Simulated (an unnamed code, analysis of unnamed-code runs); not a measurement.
# Local vibrational mode of the N-H pair in ZnSe (r2SCAN), part 2 of 2

Aim: the local vibrational mode of the N-H pair in ZnSe, to be set beside the measurement. Set-up: r2SCAN, 64-site cell, r2SCAN lattice, 500 eV, k: the single point 1/4 1/4 1/4, anharmonic cut along the mode. The model is a cell of 64 host atoms with N put on another atom's site and H put in between. The frequencies come from force constants among the defect atom and its neighbours, with the masses of the isotopes named. A meta-GGA costs about twice a GGA and mends lattice constants and part of the gap.

unnamed code; r2SCAN, 64-site cell, r2SCAN lattice, 500 eV, k: the single point 1/4 1/4 1/4, anharmonic cut along the mode.

So far. Step 2 (Relaxation, charge 0): Neighbours of the added atoms: H65: N16 1.02, Zn12 2.43, Zn42 2.45 Å.

### 4. Point 1 along the mode

A light atom samples the curved part of its well, so the energy is mapped along the mode and the one-dimensional Schrödinger equation solved on it.

This step: plane-wave PAW DFT, r2SCAN; single point of a defect supercell.

File cut0/input.yaml:

```yaml
crystal:
  lattice:
    - [11.33171349, 0.0, 0.0]
    - [0.0, 0.0, -11.33171349]
    - [0.0, 11.33171349, 0.0]
  atoms:
    - { symbol: Zn, position: [-7.454e-06, 5.6041e-05, -0.001162741] }
    - { symbol: Zn, position: [-0.004243957, 0.250082733, 0.245510745] }
    - { symbol: Zn, position: [0.250013775, -0.004181734, 0.245505828] }
    - { symbol: Zn, position: [0.249769809, 0.249841376, -0.003161925] }
    - { symbol: Se, position: [0.125025519, 0.12509272, 0.123764064] }
    - { symbol: Se, position: [0.121731676, 0.377244896, 0.371486349] }
    - { symbol: Se, position: [0.377180058, 0.121788218, 0.371477939] }
    - { symbol: Se, position: [0.375059738, 0.375127758, 0.123114137] }
    - { symbol: Zn, position: [-0.004237767, -0.004182406, 0.499780986] }
    - { symbol: Zn, position: [-8.4056e-05, 0.25524089, 0.751662145] }
    - { symbol: Zn, position: [0.255173569, -1.8916e-05, 0.751655758] }
    - { symbol: Zn, position: [0.21616317, 0.216223755, 0.465903955] }
    - { symbol: Se, position: [0.121735005, 0.121803142, 0.626927418] }
    - { symbol: Se, position: [0.13216167, 0.377807754, 0.868611789] }
    - { symbol: Se, position: [0.377742871, 0.132226262, 0.868611528] }
    - { symbol: "N", position: [0.391098122, 0.391142522, 0.640873366] }
    - { symbol: Zn, position: [0.004423689, 0.498907804, -0.00296602] }
    - { symbol: Zn, position: [-2.6e-06, 0.749147646, 0.249751222] }
    - { symbol: Zn, position: [0.2551761, 0.501984532, 0.249685796] }
    - { symbol: Zn, position: [0.250336463, 0.748212086, -0.002102465] }
    - { symbol: Se, position: [0.126143906, 0.624126819, 0.125216658] }
    - { symbol: Se, position: [0.125027343, 0.874077859, 0.374782846] }
    - { symbol: Se, position: [0.377744336, 0.618924134, 0.381918666] }
    - { symbol: Se, position: [0.37668371, 0.872943216, 0.122620176] }
    - { symbol: Zn, position: [-7.7117e-05, 0.501978204, 0.50492595] }
    - { symbol: Zn, position: [0.004423821, 0.74734657, 0.748594305] }
    - { symbol: Zn, position: [0.278174783, 0.486222058, 0.735905801] }
    - { symbol: Zn, position: [0.249774684, 0.747150092, 0.499524062] }
    - { symbol: Se, position: [0.132160679, 0.618925461, 0.627498622] }
    - { symbol: Se, position: [0.126142296, 0.87552938, 0.873813783] }
    - { symbol: Se, position: [0.376665544, 0.623839011, 0.873528235] }
    - { symbol: Se, position: [0.37506279, 0.873416468, 0.624814009] }
    - { symbol: Zn, position: [0.49884368, 0.004489515, -0.002970155] }
    - { symbol: Zn, position: [0.501910778, 0.255237135, 0.249676898] }
    - { symbol: Zn, position: [0.749085576, 5.6381e-05, 0.249746654] }
    - { symbol: Zn, position: [0.748145899, 0.250400845, -0.002105527] }
    - { symbol: Se, position: [0.624064741, 0.126208669, 0.125215331] }
    - { symbol: Se, position: [0.618858446, 0.377806135, 0.381915141] }
    - { symbol: Se, position: [0.874012139, 0.125091392, 0.374783808] }
    - { symbol: Se, position: [0.872873733, 0.376746278, 0.122624512] }
    - { symbol: Zn, position: [0.501910274, -1.8929e-05, 0.504924153] }
    - { symbol: Zn, position: [0.486162919, 0.278240992, 0.735933756] }
    - { symbol: Zn, position: [0.747282482, 0.004487775, 0.748598155] }
    - { symbol: Zn, position: [0.74708498, 0.249836793, 0.49952858] }
    - { symbol: Se, position: [0.618854896, 0.132227244, 0.62749685] }
    - { symbol: Se, position: [0.623777274, 0.376735189, 0.873532114] }
    - { symbol: Se, position: [0.875464031, 0.126206324, 0.873813212] }
    - { symbol: Se, position: [0.873353662, 0.375129083, 0.624812792] }
    - { symbol: Zn, position: [0.502292093, 0.502365442, 0.000477629] }
    - { symbol: Zn, position: [0.498836224, 0.747352264, 0.25417335] }
    - { symbol: Zn, position: [0.747285389, 0.498902404, 0.254175738] }
    - { symbol: Zn, position: [0.75059301, 0.750653316, 0.000344574] }
    - { symbol: Se, position: [0.625787274, 0.625854672, 0.126977395] }
    - { symbol: Se, position: [0.624064738, 0.875526274, 0.375894232] }
    - { symbol: Se, position: [0.875461658, 0.624126801, 0.375895461] }
    - { symbol: Se, position: [0.875359502, 0.875421229, 0.125112983] }
    - { symbol: Zn, position: [0.486139647, 0.48620228, 0.52794959] }
    - { symbol: Zn, position: [0.502298469, 0.750782881, 0.752048605] }
    - { symbol: Zn, position: [0.75071549, 0.502369211, 0.752045028] }
    - { symbol: Zn, position: [0.748146467, 0.748207711, 0.500095614] }
    - { symbol: Se, position: [0.62376688, 0.623833276, 0.626413446] }
    - { symbol: Se, position: [0.62578948, 0.877284355, 0.875542642] }
    - { symbol: Se, position: [0.877220544, 0.625853317, 0.8755415] }
    - { symbol: Se, position: [0.872868556, 0.87294109, 0.626438357] }
    - { symbol: H, position: [0.354663456, 0.354697911, 0.604452045] }
basis:
  ecutwfc: 500
  xc_grid: 2
hamiltonian:
  xc: r2scan
kpoints:
  mp_grid: { grid: [1, 1, 1], shift: [0.25, 0.25, 0.25] }
scf:
  occupations: { method: fermi_dirac, width: 0.01 }
  max_iter: 120
output:
  forces: true
checkpoint:
  read: "../relax.run"
```

The run is started by

```bash
> dft run input.yaml --threads 32 --pin off --max-ram 84787MiB --backend cuda --events-out ev --progress --plain --runs-dir out --max-vram 78GiB
```

The log of the run:

```text
Warning: checkpoint.read: the run can stay near the saved state's solution: 5 site(s) moved relative to the saved geometry (max |Δs| = 1.476e-2 fractional); the SCF starts from the saved state under ` [...]
[...]
Crystal: 65 atoms, lattice volume = 1455.080 Å³
Basis set: ecut = 500 eV, 37073 PW (Γ), exchange–correlation on 180×180×180 points (8 copies of the dense FFT grid, shifted against one another)
Bands: 508, of which v1, the nominal top of the filled ones, is band 443 counted from 1 (442 counted from 0)
[...]
SCF iter   2: F=—  HF=-276692.831535 eV  |Δ(HF+E_count)|=   5.55e-1  Δρ=6.12e-3  dr2=1.63e-1  dr2_τ=7.68e-2  Hψ=1208
[...]
SCF iter   9: F=—  HF=-276692.800277 eV  |Δ(HF+E_count)|=   9.38e-8  Δρ=4.08e-6  dr2=1.86e-7  dr2_τ=3.35e-9  Hψ=780
SCF iter  10: F=-276692.800276 eV  HF=-276692.800277 eV  |Δ(HF+E_count)|=   6.38e-8  Δρ=1.90e-6  dr2=4.99e-8  dr2_τ=2.24e-9  Hψ=1874
SCF 1 converged in 10 iterations: F = -276692.800276 eV  dr2 = 4.99e-8
[...]
SCF converged after 10 iterations
Free energy (F): -276692.800276 eV
[...]
Fermi energy:    7.582200 eV
[...]
--- Forces (eV/Å), atoms counted from 1 ---
[...]
```

Run time: 2.5 s. Hardware: 1 × NVIDIA GB200 with 32 threads of Arm Neoverse V2, shared host; peak memory 1.5 GiB; 6.2 s of CPU time.

Numbers from this step:

* free energy: -276692.8003 eV

The other runs of this kind differ in structure, charge or spin alone:

| run | outcome | energy less the first (eV) | moment (μB) | time |
| --- | --- | --- | --- | --- |
| point 1 along the mode | converged | 0.0000 | 0.00 | 2.5 s |
| point 2 along the mode | converged | -2.3163 | 0.00 | 2.5 s |
| point 3 along the mode | converged | -3.3862 | 0.00 | 2.3 s |
| point 4 along the mode | converged | -3.9217 | 0.00 | 1.9 s |
| point 5 along the mode | converged | -3.9642 | 0.00 | 2.4 s |
| point 6 along the mode | converged | -3.7286 | 0.00 | 2.2 s |
| point 7 along the mode | converged | -3.4429 | 0.00 | 2.1 s |
| point 8 along the mode | converged | -3.0835 | 0.00 | 2 s |
| point 9 along the mode | converged | -2.7197 | 0.00 | 2 s |

### 5. Anharmonic fundamental

Analysis of the runs above: one-dimensional Schroedinger equation on a polynomial through r2SCAN energies along the local mode.

It gives:

- stretch: 3191 cm⁻¹
- stretch harmonic: 3360 cm⁻¹

Energy against normal coordinate:

| normal coordinate (amu½ Å) | energy (eV) |
| --- | --- |
| -0.300 | 4.06 |
| -0.220 | 1.75 |
| -0.150 | 0.676 |
| -0.075 | 0.141 |
| 0.000 | 0 |
| 0.075 | 0.0981 |
| 0.150 | 0.334 |
| 0.220 | 0.619 |
| 0.300 | 0.979 |
| 0.381 | 1.34 |

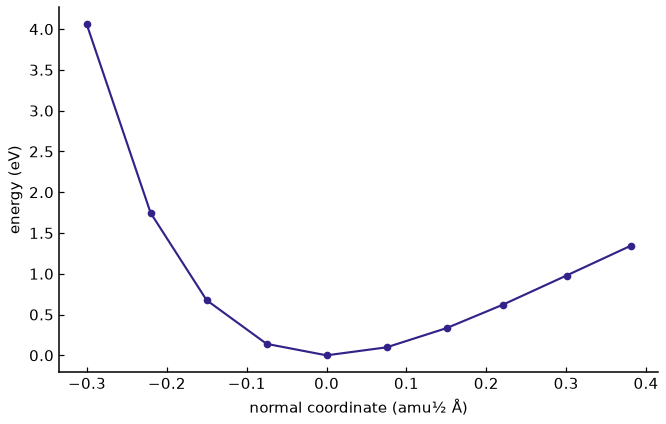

Energy against normal coordinate.

### 6. What came out

```json
{
 "distance from the defect atom to its nearest neighbour": "1.025 Å",
 "N-H stretch, 1H": "3191 cm⁻¹",
 "N-H wag, 1H": "811 cm⁻¹",
 "time of the whole chain": "54 s on 32 threads and a graphics card"
}
```

N-H stretch, 1H: computed 3191 cm⁻¹, measured 3194 cm⁻¹; 3 cm⁻¹ (0 %) below the measurement. N-H wag, 1H: computed 811 cm⁻¹, measured 783 cm⁻¹; 28 cm⁻¹ (4 %) above the measurement. The anharmonic cut moves the N-H stretch, 1H from 3360 to 3191 cm⁻¹; a straight cut leaves out the coupling to the other modes. Only the named neighbours move, so modes near the host's band are approximate.

[Logs are printed without paths, hosts, clocks, repeated set-up lines and the standing remarks that a program may print on its own settings, such as how far it seeks lower states.]

[Hosts, paths, dates, database ids (printed as entryN), source tags and the programs' standing remarks are cut or masked in the printed files.]

[For some hosts the program warned that the k-mesh of the response run may be too coarse for force constants and the static dielectric constant; such warnings are not shown here.]
